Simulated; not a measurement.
## Single-point calculation of CdTe

CdTe (F-43m, 2 atoms in the cell), computed with DFT, PBE, plane waves, PAW, no spin polarisation.

The structure derives from an entry of the Crystallography Open Database. Figures and captions count atoms from 1; the log counts them from 0 in places.

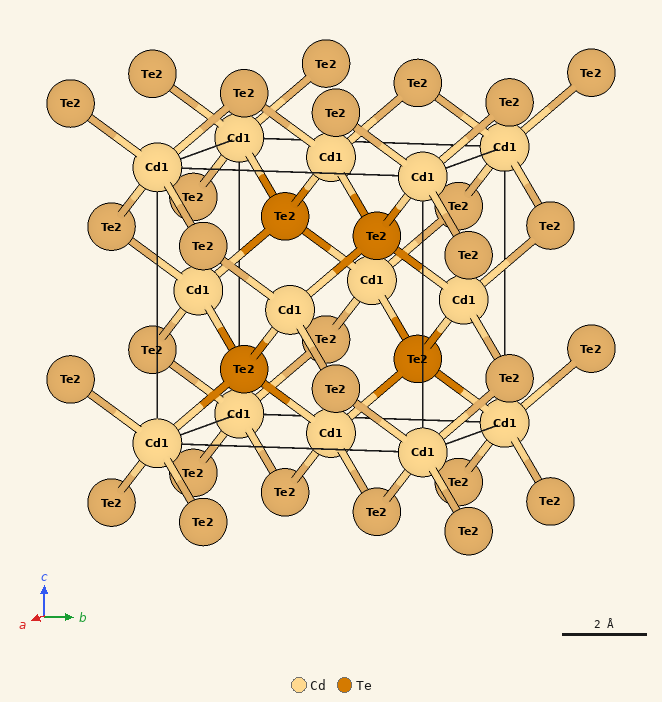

Fig. 1: The structure (ball-and-stick view of the cell 4 times as large as that of the calculation, set on its symmetry axes, seen slightly off an axis; neighbours outside the cell are drawn fainter; atoms are numbered from 1 in the order of the input).

## Input file
```yaml
crystal:
  lattice:
    - [0.0, 3.3145274117, 3.3145274117]
    - [3.3145274117, 0.0, 3.3145274117]
    - [3.3145274117, 3.3145274117, 0.0]
  atoms:
    - { symbol: Cd, position: [0.0, 0.0, 0.0] }
    - { symbol: Te, position: [0.25, 0.25, 0.25] }
basis:
  ecutwfc: 420
kpoints:
  mp_grid: { grid: [4, 4, 4] }
  band_path:
    path:
      - [[0.0, 0.0, 0.0], [-0.5, -0.5, 0.0], [-0.375, -0.375, 0.25]]
      - [[-0.375, 0.0, 0.375], [0.0, 0.0, 0.0], [0.0, 0.0, 0.5], [-0.5, -0.25, 0.25], [-0.5, -0.5, 0.0]]
    npoints: 14
hamiltonian:
  xc: pbe
scf:
  occupations: { method: fixed }
  n_extra_bands: 6
output:
  forces: true
  stress: true
  eigenvalues: true
  populations: true
  dos: { projected: true, de: 0.02, nscf_kmesh: { grid: [6, 6, 6] } }
  bader: true
  write_density: true
  write_potential: true
  elf: true
  volumetric_format: npy
```

Run as:
```bash
dft run input.yaml --threads 1 --pin off --max-ram 2560MiB --backend cpu --events-out ev --progress --plain --runs-dir out
```

## The program's output
```
scf.n_extra_bands = 6 over 18 filled bands (N_el = 36.0): the run solves 24 bands
Engine: dft, aarch64-unknown-linux-gnu
Pseudopotentials: kind: paw
Pseudopotential: Cd, paw, valence charge 20, recommended cutoff 420 eV (normal), Cd.paw
Pseudopotential: Te, paw, valence charge 16, recommended cutoff 420 eV (normal), Te.paw
Functional definition: PBE
  parameter kappa = 0.804
  parameter beta = 0.06672455060314922
  exchange = pbe_x(kappa = kappa, mu = beta*pi^2/3)
  correlation = pbe_c(beta = beta)
Crystal: 2 atoms, lattice volume = 72.827 Å³
Basis set: ecut = 420 eV, 1411 PW (Γ), exchange–correlation on 64×64×64 points (8 copies of the dense FFT grid, shifted against one another)
Bands: 24, of which v1, the nominal top of the filled ones, is band 18 counted from 1 (17 counted from 0)
Symmetry: 24 space group operations
Space group: F-43m (ITA 216), of the structure as read, at distance tolerance 4.2e-5 Å
k-points: 8 of 64 (time reversal used)
Non-local potential: Cd, projectors of the file, l = 0: 3, l = 1: 2, l = 2: 2, l = 3: 1
Non-local potential: Te, projectors of the file, l = 0: 2, l = 1: 2, l = 2: 2, l = 3: 2
PAW form: soft (Blöchl's): semilocal exchange-correlation on the pseudo side does not see the compensation charge
PAW one-centre angular grid: Cd, 590 points (default); XC on 64 Gauss nodes
PAW one-centre angular grid: Te, 590 points (default); XC on 64 Gauss nodes
Initial density: superposition of atomic densities (neutral atoms: chi_scale 0, normalization atom), corrected by the library's trained network
Initial wavefunctions: pseudopotential atomic-orbital guess
Functional: x = pbe(κ = 0.804, μ = 0.2195149727645171), c = pbe(β = 0.06672455060314922)
SCF iter   1: F=—  HF=-15235.282426 eV  |F-HF|=—  |Δ(HF+E_count)|=         —  Δρ=7.02e-4  dr2=7.75e-4  ethr=1.77e-3  ⟨swp⟩=4.9  Hψ=727  notcnv=0  defer=28
preconditioner: auto → none  [insulator: Δε(μ)=0.545 eV  Ē_g=12.528 eV  n_scr=14 (ndim 8)  ℏωp=18.5 eV  f_vac=0.207  ε∞_Penn≈3.2]
SCF iter   2: F=—  HF=-15235.282481 eV  |F-HF|=—  |Δ(HF+E_count)|=   5.52e-5  Δρ=2.90e-4  dr2=5.09e-5  ethr=2.15e-6  ⟨swp⟩=3.9  Hψ=497  notcnv=0  defer=28
SCF iter   3: F=—  HF=-15235.282564 eV  |F-HF|=—  |Δ(HF+E_count)|=   8.28e-5  Δρ=1.08e-4  dr2=5.90e-6  ethr=1.41e-7  ⟨swp⟩=2.1  Hψ=322  notcnv=0  defer=28
SCF iter   4: F=—  HF=-15235.282596 eV  |F-HF|=—  |Δ(HF+E_count)|=   3.22e-5  Δρ=4.60e-5  dr2=1.16e-6  ethr=1.64e-8  ⟨swp⟩=2.0  Hψ=260  notcnv=0  defer=32
iter 5 did not close the SCF: its close was put off for the readings that it lacked (scf_convergence_deferred on its scf_iter line)
SCF iter   5: F=-15235.282610 eV  HF=-15235.282609 eV  |F-HF|=8.85e-7  |Δ(HF+E_count)|=   1.26e-5  Δρ=1.12e-5  dr2=6.39e-8  ethr=3.23e-9  ⟨swp⟩=2.1  Hψ=262  notcnv=0  defer=32
SCF iter   6: F=-15235.282610 eV  HF=-15235.282610 eV  |F-HF|=1.44e-8  |Δ(HF+E_count)|=   1.02e-6  Δρ=1.62e-6  dr2=2.57e-9  ethr=1.77e-10  ⟨swp⟩=12.5  Hψ=1550  notcnv=0
SCF 1 converged in 6 iterations: F = -15235.282610 eV  dr2 = 2.57e-9
  greatest PAW one-centre occupation: 1.000 electrons in one spin orbital (limit 2), on the Cd atom at site 0 (counted from 0), in its partial waves of l = 0
NSCF: frozen V_eff on 86 k-points
NSCF: frozen V_eff on 16 k-points
SCF converged after 6 iterations
Free energy (F): -15235.282610 eV
Harris-Foulkes:  -15235.282610 eV  (|F-HF|=1.44e-8)
Internal energy: -15235.282610 eV  (E = F + TS)
E sigma→0 (E₀):  -15235.282610 eV
Fermi energy:    6.563495 eV
--- Per-component energies (eV) ---
  E_band       = -816.406186
  E_kinetic    = 684.628137
  E_local      = -5566.883142  (includes V_loc(G=0)·N_el)
  E_nonlocal   = -276.628234
  E_hartree    = 2794.266956
  E_xc         = -300.419860
  E_vxc        = -324.935504  (∫ρ·V_xc dr)
  E_paw        = -8746.184184  (= ΣΔE_a)
  E_vpaw       = -921.123471  (= ΣTr[D̂ρ^β])
  E_aug_tail   = -0.000172  (compensation charges beyond the density's cutoff)
  E_ewald      = -3824.062111
  E_smearing   = -0.000000  (= −TS)
  E_closure    = -0.000000  (closes the sum)
  Σ components = -15235.282610   (vs F -15235.282610, Δ=0.00e0)
--- Forces (eV/Å), atoms counted from 1 ---
  atom   1  Cd     0.00000000     0.00000000     0.00000000
  atom   2  Te    -0.00000000     0.00000000    -0.00000000
  max |Σ_I F_I| component: 1.39e-16 eV/Å
--- Stress (GPa, compression-positive) ---
        0.008578      -0.000000      -0.000000
       -0.000000       0.008578       0.000000
       -0.000000       0.000000       0.008578
  P = ⅓ Tr σ = 0.0086 GPa (0.086 kbar)
--- Band table (eV; the first three rows and the last of 8) ---
  k-point 0: bands = ["-95.4390", "-56.5017", "-56.5017", "-56.5017", "-29.2877", "-29.2877", "-29.2877", "-29.2818", "-29.2818", "-4.2402", "-1.5376", "-1.5376", "-1.5376", "-1.3257", "-1.3257", "6.5635", "6.5635", "6.5635", "7.1202", "11.1992", "11.1992", "11.1992", "13.9201", "15.8861"]
  k-point 1: bands = ["-95.4390", "-56.5017", "-56.5017", "-56.5017", "-29.2877", "-29.2876", "-29.2876", "-29.2818", "-29.2818", "-4.0706", "-1.5085", "-1.5085", "-1.3583", "-1.3258", "-1.3258", "4.0060", "6.1894", "6.1894", "8.4228", "11.7100", "11.7100", "11.7954", "14.8272", "14.9950"]
  k-point 2: bands = ["-95.4390", "-56.5017", "-56.5017", "-56.5017", "-29.2877", "-29.2875", "-29.2875", "-29.2818", "-29.2818", "-3.9045", "-1.4859", "-1.4859", "-1.3182", "-1.3182", "-1.0213", "2.5036", "5.8826", "5.8826", "8.3028", "11.7719", "11.7719", "13.5439", "14.9692", "16.7198"]
  k-point 7: bands = ["-95.4390", "-56.5017", "-56.5017", "-56.5017", "-29.2877", "-29.2876", "-29.2873", "-29.2818", "-29.2816", "-3.8038", "-1.4386", "-1.4311", "-1.3486", "-1.3240", "-0.8399", "2.6826", "4.4972", "4.6364", "10.5688", "11.2571", "12.0283", "12.8985", "15.8144", "17.5064"]
--- Löwdin populations: 2 sites ---
  site symbol       q [e]
     0     Cd     18.8677
     1     Te     16.9265
  spilling = 0.005717 (of n_electrons = 36.000000)
--- Bader charges: 2 sites ---
  site symbol  charge [e]  shift [e]
     0     Cd      0.5465     0.0005
     1     Te     -0.5465     0.0005
  estimated error of the sums over rays = 2.1e-4 e
```

## File bader_charges.tsv
```
# site	symbol	x_ang	y_ang	z_ang	partial_charge_e	electrons	volume_ang3	relative_density_drop	shared_charge_e	partial_wave_shift_e
# quadrature_error_electrons = 2.1e-4
0	Cd	0.0000	0.0000	0.0000	0.54646	47.45354	26.38	-	0.54646	0.00051
1	Te	1.6573	1.6573	1.6573	-0.54646	52.54646	46.17	-	-0.54646	0.00051
```

## Results in brief

| quantity | value |
| --- | --- |
| outcome | converged |
| space group (tolerance 0.01 Å) | F-43m (216) |
| electrons treated | 36 |
| free energy | −15235.2826 eV |
| Fermi energy | 6.563 eV |
| gap on the k-point mesh | 0.56 eV |
| gap on the band path | 0.56 eV |
| pressure | 0.01 GPa |
| largest force (length of the vector) | under 0.001 eV/Å |
| hardware | 1 thread of Arm Neoverse V2, 24 GiB of memory available, shared host |
| wall time | 18 s |
| peak memory | 0.31 GiB |

These settings are looser than, or depart from, a standard set-up, so the numbers are not reference values for this system.
